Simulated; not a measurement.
**Geometry relaxation of Ti6Al6C (part 1 of 2)**

System: Ti6Al6C (slab, 13 atoms in the cell).
Method: DFT PBE, scalar-relativistic, plane waves, PAW, PAW set soft_1, no spin polarisation.

The structure derives from an entry of the Crystallography Open Database. The input holds or restrains some coordinates. Forces given for the steps count only the free coordinates. Figures and captions count atoms from 1; the log counts them from 0 in places.

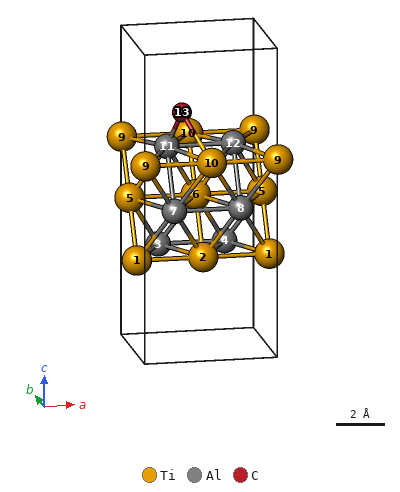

**Figure 1.** The structure as given in the input (ball-and-stick view of the cell of the calculation, with the vacuum cut short, seen slightly off an axis; atoms are numbered from 1 in the order of the input). An atom can appear more than once, as a periodic image.

The input
```yaml
crystal:
  lattice:
    - [5.6437148484, 0.0, 0.0]
    - [0.0, 4.9580382202, 0.0]
    - [0.0, 0.0, 20.1871503857]
  atoms:
    - { symbol: Ti, position: [0.0, 0.32392942, 0.1981458464] }
    - { symbol: Ti, position: [0.5, 0.32392942, 0.1981458464] }
    - { symbol: Al, position: [0.25, 0.82392942, 0.1981458464] }
    - { symbol: Al, position: [0.75, 0.82392942, 0.1981458464] }
    - { symbol: Ti, position: [0.0, 0.6376472275, 0.3123548612] }
    - { symbol: Ti, position: [0.5, 0.6376472275, 0.3123548612] }
    - { symbol: Al, position: [0.25, 0.1401678759, 0.3113266788] }
    - { symbol: Al, position: [0.75, 0.1401678759, 0.3113266788] }
    - { symbol: Ti, position: [0.0, 0.9594831277, 0.4225709844] }
    - { symbol: Ti, position: [0.5, 0.9594831277, 0.4225709844] }
    - { symbol: Al, position: [0.25, 0.4565330429, 0.4303306915] }
    - { symbol: Al, position: [0.75, 0.4565330429, 0.4303306915] }
    - { symbol: C, position: [0.3333333333, 1.2898663762, 0.5121742466] }
basis:
  ecutwfc: 420
kpoints:
  mp_grid: { grid: [5, 6, 1] }
hamiltonian:
  xc: pbe
  pseudopotentials: { kind: paw, paw: { folder: soft_1 } }
scf:
  occupations: { method: gaussian, width: 0.1 }
output:
  forces: true
  eigenvalues: true
relax:
  adjacent_minimum: "off"
  f_tol: 0.025
  max_steps: 16
  constraints:
    - { sites: [0, 1, 2, 3, 4, 5, 6, 7, 8, 9, 10, 11] }
    - { sites: [12], fix: xy }
efield:
  axis: 3
  dipole_correction: true
  ramp_width: 0.04
```

Machine: 4 threads of Arm Neoverse V2, 24 GiB of memory available, shared host.

Launch command:
```bash
dft run input.yaml --threads 4 --pin off --max-ram 12288MiB --backend cpu --events-out ev --progress --plain --runs-dir out
```

Output
```
Engine: dft, aarch64-unknown-linux-gnu
Pseudopotentials: kind: paw
Pseudopotential: Ti, paw, valence charge 12, recommended cutoff 420 eV (normal), [file]
Pseudopotential: Al, paw, valence charge 3, recommended cutoff 420 eV (normal), [file]
Pseudopotential: C, paw, valence charge 4, recommended cutoff 420 eV (normal), [file]
Functional definition: PBE
  parameter kappa = 0.804
  parameter beta = 0.06672455060314922
  exchange = pbe_x(kappa = kappa, mu = beta*pi^2/3)
  correlation = pbe_c(beta = beta)
Crystal: 13 atoms, lattice volume = 564.872 Å³
Basis set: ecut = 420 eV, 11073 PW (Γ), exchange–correlation on 80×72×270 points (8 copies of the dense FFT grid, shifted against one another)
Bands: 60, of which v1, the nominal top of the filled ones, is band 47 counted from 1 (46 counted from 0)
Symmetry: 1 space group operations
Space group: P1 (ITA 1), of the structure as read, at distance tolerance 8.3e-5 Å
k-points: 16 of 30 (time reversal used)
Non-local potential: Ti, projectors of the file, l = 0: 3, l = 1: 2, l = 2: 3, l = 3: 1
Non-local potential: Al, projectors of the file, l = 0: 2, l = 1: 2, l = 2: 1
Non-local potential: C, projectors of the file, l = 0: 2, l = 1: 2, l = 2: 1
PAW form: soft (Blöchl's): semilocal exchange-correlation on the pseudo side does not see the compensation charge
PAW one-centre angular grid: Ti, 590 points (default); XC on 64 Gauss nodes
PAW one-centre angular grid: Al, 110 points (default); XC on 64 Gauss nodes
PAW one-centre angular grid: C, 110 points (default); XC on 64 Gauss nodes
Initial density: superposition of atomic densities (neutral atoms: chi_scale 0, normalization atom)
Initial wavefunctions: pseudopotential atomic-orbital guess
Functional: x = pbe(κ = 0.804, μ = 0.2195149727645171), c = pbe(β = 0.06672455060314922)
SCF iter   1: F=—  HF=-18474.546302 eV  |F-HF|=—  |Δ(HF+E_count)|=         —  Δρ=4.18e-2  dr2=4.85e1  ethr=3.10e-3  p=-0.000 e·Å  D=-1.26e-6 V/Å  ΔV_dip=0.00 eV  dr2_dipole=5.66e0  V_vac-E_F(+/−)=7.77/7.77 eV  ⟨swp⟩=9.1  Hψ=4996  notcnv=0
efield: sawtooth ramp at fractional position 0.8352 (placed from the atoms, in the widest stretch of the axis that holds none; the zero of the levels goes with the place), width 0.0400; the density the first Hamiltonian is built on has a dipole p = -0.000 e·Å; the dipole correction subtracts the counter field D = -1.26e-6 V/Å, which shifts the + side's vacuum level by +0.00 eV against the − side's; the planar-averaged density in the ramp window peaks in size at 1.0e-6 e/Å³
preconditioner: auto → LDOS  [metal: Δε(μ)=0.015 eV  Ē_g=4.046 eV  σ=0.100 eV  W_gap=0.08  n_scr=84 (ndim 8)  ℏωp=10.6 eV  f_vac=0.513  D(μ)=8.46/eV (n_scr^D=38)  β→1.0]
SCF iter   2: F=—  HF=-18471.942610 eV  |F-HF|=—  |Δ(HF+E_count)|=    2.60e0  Δρ=5.15e-2  dr2=7.24e1  ethr=3.10e-3  p=-0.454 e·Å  D=-1.45e-1 V/Å  ΔV_dip=2.93 eV  dr2_dipole=1.21e1  V_vac-E_F(+/−)=5.95/3.01 eV  ⟨swp⟩=4.8  Hψ=2551  notcnv=0  defer=70
SCF iter   3: F=—  HF=-18469.107241 eV  |F-HF|=—  |Δ(HF+E_count)|=    2.84e0  Δρ=1.08e-2  dr2=2.84e0  ethr=3.10e-3  p=-0.173 e·Å  D=-5.55e-2 V/Å  ΔV_dip=1.12 eV  dr2_dipole=4.15e-1  V_vac-E_F(+/−)=6.41/5.29 eV  ⟨swp⟩=4.1  Hψ=2303  notcnv=0  defer=69
SCF iter   4: F=—  HF=-18468.949588 eV  |F-HF|=—  |Δ(HF+E_count)|=   1.58e-1  Δρ=3.47e-3  dr2=1.77e-1  ethr=3.02e-3  p=-0.242 e·Å  D=-7.76e-2 V/Å  ΔV_dip=1.57 eV  dr2_dipole=3.72e-2  V_vac-E_F(+/−)=6.14/4.57 eV  ⟨swp⟩=2.0  Hψ=1043  notcnv=0  defer=69
SCF iter   5: F=—  HF=-18468.927982 eV  |F-HF|=—  |Δ(HF+E_count)|=   2.16e-2  Δρ=1.82e-3  dr2=3.92e-2  ethr=1.89e-4  p=-0.278 e·Å  D=-8.89e-2 V/Å  ΔV_dip=1.80 eV  dr2_dipole=8.37e-3  V_vac-E_F(+/−)=6.03/4.23 eV  ⟨swp⟩=3.8  Hψ=2066  notcnv=0  defer=69
SCF iter   6: F=—  HF=-18468.930791 eV  |F-HF|=—  |Δ(HF+E_count)|=   2.81e-3  Δρ=9.49e-4  dr2=2.28e-2  ethr=4.17e-5  p=-0.279 e·Å  D=-8.94e-2 V/Å  ΔV_dip=1.80 eV  dr2_dipole=5.61e-3  V_vac-E_F(+/−)=6.00/4.19 eV  ⟨swp⟩=1.7  Hψ=1127  notcnv=0  defer=69
SCF iter   7: F=—  HF=-18468.931128 eV  |F-HF|=—  |Δ(HF+E_count)|=   3.38e-4  Δρ=3.52e-4  dr2=2.68e-3  ethr=2.42e-5  p=-0.277 e·Å  D=-8.88e-2 V/Å  ΔV_dip=1.79 eV  dr2_dipole=8.48e-4  V_vac-E_F(+/−)=5.99/4.20 eV  ⟨swp⟩=1.1  Hψ=892  notcnv=0  defer=69
SCF iter   8: F=—  HF=-18468.931373 eV  |F-HF|=—  |Δ(HF+E_count)|=   2.45e-4  Δρ=9.25e-5  dr2=6.14e-5  ethr=2.85e-6  p=-0.275 e·Å  D=-8.81e-2 V/Å  ΔV_dip=1.78 eV  dr2_dipole=1.15e-6  V_vac-E_F(+/−)=5.98/4.20 eV  ⟨swp⟩=2.1  Hψ=1239  notcnv=0  defer=69
SCF iter   9: F=-18468.931402 eV  HF=-18468.931404 eV  |F-HF|=1.99e-6  |Δ(HF+E_count)|=   3.08e-5  Δρ=3.88e-5  dr2=1.27e-5  ethr=1.66e-8  p=-0.275 e·Å  D=-8.81e-2 V/Å  ΔV_dip=1.78 eV  dr2_dipole=1.41e-6  V_vac-E_F(+/−)=5.98/4.20 eV  ⟨swp⟩=19.6  Hψ=5528  notcnv=0
SCF 1 converged in 9 iterations: F = -18468.931402 eV  dr2 = 1.27e-5
  greatest PAW one-centre occupation: 0.999 electrons in one spin orbital (limit 2), on the Ti atom at site 1 (counted from 0), in its partial waves of l = 0
relax step   1: F+E_penalty+E_count = -18468.93140193 eV  Δ(F+E_penalty+E_count) = +0.000e0 eV  max|allowed force component| = 1.212e0 eV/Å  Δτ_max = 0.0000 Å  (9 SCF iters, dr2 threshold 1.56e-5 eV, accepted)
Initial density: handed on by an earlier stage of this run
Initial wavefunctions: those handed on with the density
iter 1 solved again at ethr=2.68e-4 eV; its pass at ethr=3.10e-3 eV (dr2=2.52e-1 eV) is discarded
SCF iter   1: F=—  HF=-18468.995297 eV  |F-HF|=—  |Δ(HF+E_count)|=         —  Δρ=3.44e-3  dr2=2.59e-1  ethr=2.68e-4  p=-0.275 e·Å  D=-8.81e-2 V/Å  ΔV_dip=1.78 eV  dr2_dipole=6.33e-2  V_vac-E_F(+/−)=5.99/4.22 eV  ⟨swp⟩=1.0  Hψ=2361  notcnv=0  defer=35
efield: sawtooth ramp at fractional position 0.8352 (handed on by an earlier solve), width 0.0400; the density the first Hamiltonian is built on has a dipole p = -0.275 e·Å; the dipole correction subtracts the counter field D = -8.81e-2 V/Å, which shifts the + side's vacuum level by +1.78 eV against the − side's; the planar-averaged density in the ramp window peaks in size at 2.3e-6 e/Å³
preconditioner: auto → LDOS  [metal: Δε(μ)=0.014 eV  Ē_g=3.689 eV  σ=0.100 eV  W_gap=0.08  n_scr=84 (ndim 8)  ℏωp=10.6 eV  f_vac=0.535  D(μ)=14.10/eV (n_scr^D=92)  β→1.0]
SCF iter   2: F=—  HF=-18468.981514 eV  |F-HF|=—  |Δ(HF+E_count)|=   1.38e-2  Δρ=1.38e-3  dr2=3.01e-2  ethr=2.68e-4  p=-0.279 e·Å  D=-8.92e-2 V/Å  ΔV_dip=1.80 eV  dr2_dipole=2.09e-3  V_vac-E_F(+/−)=6.01/4.20 eV  ⟨swp⟩=2.0  Hψ=1243  notcnv=0  defer=35
SCF iter   3: F=—  HF=-18468.980410 eV  |F-HF|=—  |Δ(HF+E_count)|=   1.10e-3  Δρ=3.93e-4  dr2=2.26e-3  ethr=3.20e-5  p=-0.275 e·Å  D=-8.82e-2 V/Å  ΔV_dip=1.78 eV  dr2_dipole=1.25e-4  V_vac-E_F(+/−)=5.98/4.20 eV  ⟨swp⟩=2.0  Hψ=1321  notcnv=0  defer=38
SCF iter   4: F=—  HF=-18468.980213 eV  |F-HF|=—  |Δ(HF+E_count)|=   1.97e-4  Δρ=7.59e-5  dr2=4.78e-5  ethr=2.40e-6  p=-0.275 e·Å  D=-8.80e-2 V/Å  ΔV_dip=1.78 eV  dr2_dipole=3.42e-7  V_vac-E_F(+/−)=5.98/4.20 eV  ⟨swp⟩=2.2  Hψ=1286  notcnv=0  defer=38
SCF iter   5: F=-18468.980220 eV  HF=-18468.980219 eV  |F-HF|=1.28e-6  |Δ(HF+E_count)|=   5.86e-6  Δρ=2.58e-5  dr2=5.23e-6  ethr=5.08e-8  p=-0.274 e·Å  D=-8.79e-2 V/Å  ΔV_dip=1.77 eV  dr2_dipole=1.58e-8  V_vac-E_F(+/−)=5.98/4.20 eV  ⟨swp⟩=13.9  Hψ=4447  notcnv=0
SCF 2 converged in 5 iterations: F = -18468.980220 eV  dr2 = 5.23e-6
relax step   2: F+E_penalty+E_count = -18468.98022015 eV  Δ(F+E_penalty+E_count) = -4.882e-2 eV  max|allowed force component| = 6.374e-1 eV/Å  Δτ_max = 0.0523 Å  (5 SCF iters, dr2 threshold 9.18e-5 eV, accepted)
SCF iter   1: F=—  HF=-18469.010813 eV  |F-HF|=—  |Δ(HF+E_count)|=         —  Δρ=3.45e-3  dr2=2.54e-1  ethr=2.91e-3  p=-0.274 e·Å  D=-8.79e-2 V/Å  ΔV_dip=1.77 eV  dr2_dipole=5.99e-2  V_vac-E_F(+/−)=5.99/4.21 eV  ⟨swp⟩=1.8  Hψ=1285  notcnv=0  defer=7
efield: sawtooth ramp at fractional position 0.8352 (handed on by an earlier solve), width 0.0400; the density the first Hamiltonian is built on has a dipole p = -0.274 e·Å; the dipole correction subtracts the counter field D = -8.79e-2 V/Å, which shifts the + side's vacuum level by +1.77 eV against the − side's; the planar-averaged density in the ramp window peaks in size at 2.3e-6 e/Å³
preconditioner: auto → LDOS  [metal: Δε(μ)=0.011 eV  Ē_g=3.698 eV  σ=0.100 eV  W_gap=0.06  n_scr=84 (ndim 8)  ℏωp=10.6 eV  f_vac=0.536  D(μ)=14.36/eV (n_scr^D=92)  β→1.0]
SCF iter   2: F=—  HF=-18468.996887 eV  |F-HF|=—  |Δ(HF+E_count)|=   1.39e-2  Δρ=1.27e-3  dr2=1.98e-2  ethr=2.71e-4  p=-0.275 e·Å  D=-8.80e-2 V/Å  ΔV_dip=1.78 eV  dr2_dipole=6.13e-4  V_vac-E_F(+/−)=5.98/4.20 eV  ⟨swp⟩=2.0  Hψ=1245  notcnv=0  defer=43
SCF iter   3: F=—  HF=-18468.996006 eV  |F-HF|=—  |Δ(HF+E_count)|=   8.81e-4  Δρ=4.08e-4  dr2=2.21e-3  ethr=2.11e-5  p=-0.274 e·Å  D=-8.77e-2 V/Å  ΔV_dip=1.77 eV  dr2_dipole=1.15e-4  V_vac-E_F(+/−)=5.97/4.20 eV  ⟨swp⟩=2.0  Hψ=1262  notcnv=0  defer=43
SCF iter   4: F=—  HF=-18468.995774 eV  |F-HF|=—  |Δ(HF+E_count)|=   2.32e-4  Δρ=8.01e-5  dr2=5.06e-5  ethr=2.35e-6  p=-0.273 e·Å  D=-8.73e-2 V/Å  ΔV_dip=1.76 eV  dr2_dipole=3.70e-8  V_vac-E_F(+/−)=5.96/4.20 eV  ⟨swp⟩=2.3  Hψ=1292  notcnv=0  defer=43
SCF iter   5: F=-18468.995782 eV  HF=-18468.995782 eV  |F-HF|=1.33e-8  |Δ(HF+E_count)|=   8.10e-6  Δρ=3.15e-5  dr2=8.87e-6  ethr=2.70e-8  p=-0.272 e·Å  D=-8.72e-2 V/Å  ΔV_dip=1.76 eV  dr2_dipole=2.44e-8  V_vac-E_F(+/−)=5.96/4.20 eV  ⟨swp⟩=14.4  Hψ=4815  notcnv=0
SCF 3 converged in 5 iterations: F = -18468.995782 eV  dr2 = 8.87e-6
relax step   3: F+E_penalty+E_count = -18468.99578211 eV  Δ(F+E_penalty+E_count) = -1.556e-2 eV  max|allowed force component| = 7.683e-2 eV/Å  Δτ_max = 0.0538 Å  (5 SCF iters, dr2 threshold 2.54e-5 eV, accepted)
SCF iter   1: F=—  HF=-18468.996063 eV  |F-HF|=—  |Δ(HF+E_count)|=         —  Δρ=3.36e-4  dr2=2.53e-3  ethr=2.73e-5  p=-0.272 e·Å  D=-8.72e-2 V/Å  ΔV_dip=1.76 eV  dr2_dipole=6.39e-4  V_vac-E_F(+/−)=5.96/4.20 eV  ⟨swp⟩=1.0  Hψ=1232  notcnv=0
efield: sawtooth ramp at fractional position 0.8352 (handed on by an earlier solve), width 0.0400; the density the first Hamiltonian is built on has a dipole p = -0.272 e·Å; the dipole correction subtracts the counter field D = -8.72e-2 V/Å, which shifts the + side's vacuum level by +1.76 eV against the − side's; the planar-averaged density in the ramp window peaks in size at 2.3e-6 e/Å³
preconditioner: auto → LDOS  [metal: Δε(μ)=0.004 eV  Ē_g=3.682 eV  σ=0.100 eV  W_gap=0.02  n_scr=84 (ndim 8)  ℏωp=10.6 eV  f_vac=0.537  D(μ)=14.65/eV (n_scr^D=92)  β→1.0]
SCF iter   2: F=—  HF=-18468.995936 eV  |F-HF|=—  |Δ(HF+E_count)|=   1.27e-4  Δρ=1.21e-4  dr2=1.47e-4  ethr=2.69e-6  p=-0.272 e·Å  D=-8.70e-2 V/Å  ΔV_dip=1.76 eV  dr2_dipole=1.82e-6  V_vac-E_F(+/−)=5.96/4.20 eV  ⟨swp⟩=2.0  Hψ=1183  notcnv=0
SCF iter   3: F=—  HF=-18468.995941 eV  |F-HF|=—  |Δ(HF+E_count)|=   4.98e-6  Δρ=4.24e-5  dr2=2.28e-5  ethr=1.57e-7  p=-0.272 e·Å  D=-8.70e-2 V/Å  ΔV_dip=1.76 eV  dr2_dipole=8.56e-7  V_vac-E_F(+/−)=5.96/4.20 eV  ⟨swp⟩=2.2  Hψ=1267  notcnv=0
SCF iter   4: F=—  HF=-18468.996004 eV  |F-HF|=—  |Δ(HF+E_count)|=   6.36e-5  Δρ=6.82e-6  dr2=4.52e-7  ethr=2.42e-8  p=-0.272 e·Å  D=-8.70e-2 V/Å  ΔV_dip=1.76 eV  dr2_dipole=2.39e-8  V_vac-E_F(+/−)=5.96/4.20 eV  ⟨swp⟩=2.1  Hψ=1294  notcnv=0
SCF iter   5: F=-18468.996004 eV  HF=-18468.996004 eV  |F-HF|=6.06e-8  |Δ(HF+E_count)|=   2.31e-7  Δρ=2.84e-6  dr2=8.68e-8  ethr=1.06e-10  p=-0.272 e·Å  D=-8.70e-2 V/Å  ΔV_dip=1.76 eV  dr2_dipole=8.04e-10  V_vac-E_F(+/−)=5.96/4.20 eV  ⟨swp⟩=10.6  Hψ=4362  notcnv=0
SCF 4 converged in 5 iterations: F = -18468.996004 eV  dr2 = 8.68e-8
relax step   4: F+E_penalty+E_count = -18468.99600450 eV  Δ(F+E_penalty+E_count) = -2.224e-4 eV  max|allowed force component| = 1.956e-3 eV/Å  Δτ_max = 0.0054 Å  (5 SCF iters, accepted)
```

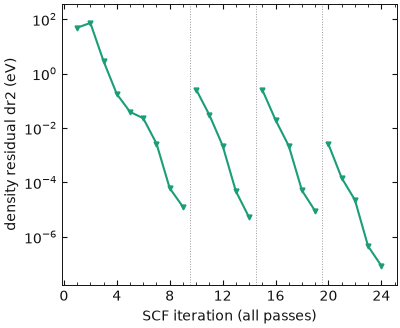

**Figure 2.** Convergence of the self-consistent field: density residual dr2 against the SCF iteration. The dotted lines part the SCF passes of the relaxation: geometry steps, rejected trials and re-solves on a re-selected basis. The passes take 9, 5, 5 and 5 iterations.

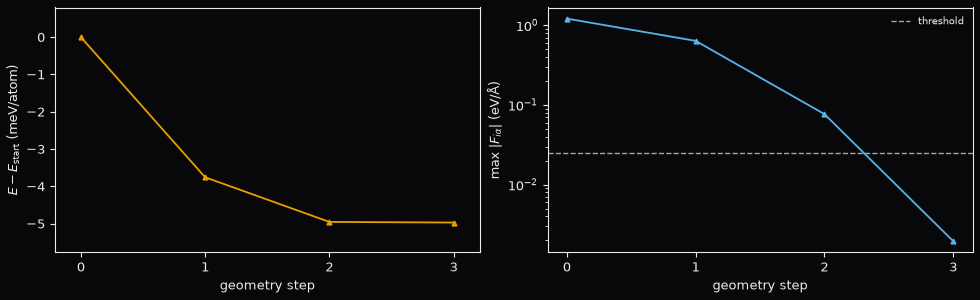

**Figure 3.** Progress of the restrained relaxation, step by step (the first geometry is step 0 here and step 1 in the log).

Timing: the PBE relaxation behind this (13 atoms in its input) took 46 s on 4 threads of Arm Neoverse V2. The machine was shared, and the program was a development build.
